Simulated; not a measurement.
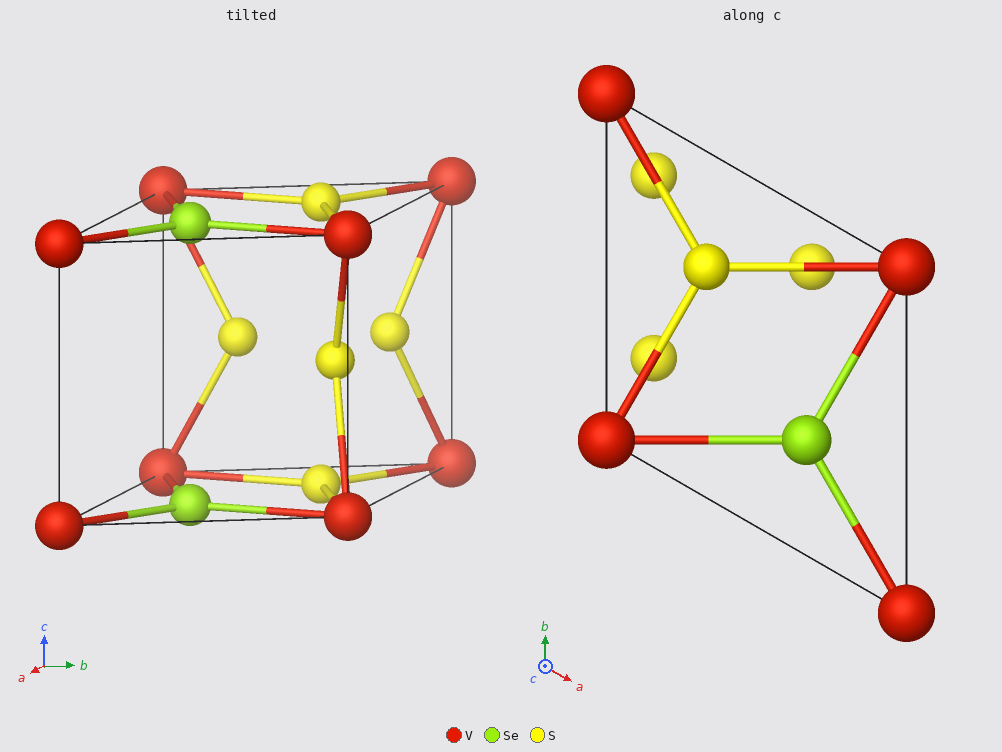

Ball-and-stick representation of a periodic structure, projected slightly off an axis and along the c axis. The edges of the conventional unit cell are marked. Cell: a = 4.89 Å, b = 4.89 Å, c = 4.81 Å, α = 90.00°, β = 90.00°, γ = 120.00°.

Source of the structure: a structure type filled with these elements by a generator (whether the compound takes this form wasn't checked). Earlier steps of the study may have refined or changed the cell and positions. It was the input of a calculation with the program.

Describe the arrangement of the atoms.

Answer. Formula: VSeS₄. The structure has P-6m2 (No. 187) symmetry and a primitive hexagonal lattice. One cell contains 1 V, 1 Se, 4 S, 6 atoms in all. The coordination shell of V holds nine S and three Se (about 2.7 to 2.8 Å to S, 2.8 Å to Se). Around each Se lie three V in a trigonal planar arrangement at about 2.8 Å. S takes two kinds of site: 1c with three V in a trigonal planar arrangement at about 2.8 Å; 3k with two V and two S (about 2.7 Å to V, 2.3 Å to S). The bonds build a three-dimensional framework.

All computed values are from the program, DFT PBE, scalar-relativistic, plane waves, PAW. Settings: plane-wave cutoff 420 eV, Brillouin-zone sampling on a 12×12×8 mesh, Gaussian smearing of 0.1 eV, no spin polarisation.

Is it conducting or gapped at this level?

Answer. A metal: bands cross the Fermi level.

What are the atomic charges by Bader's partition?

Answer. V +1.34 e; Se -0.42 e; S -0.44 to -0.16 e.

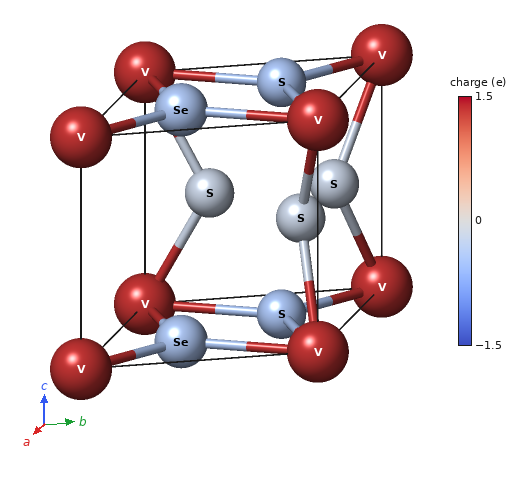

The atoms coloured by those charges. The run's cell of 6 atoms is drawn.

Has the structure come to rest?

Answer. Yes. All forces vanish to within 0.01 eV/Å. The pressure is 0.0 GPa, close to zero.

Run time: the PBE single point behind this (6 atoms in its input) took 2.7 min (wall time) on one thread of Arm Neoverse V2, with a peak memory of 0.69 GiB. The command was `dft run input.yaml --threads 1 --pin off --max-ram 2560MiB --backend cpu --events-out ev --progress --plain --runs-dir out`. The host was shared with other jobs. The program was a development build.
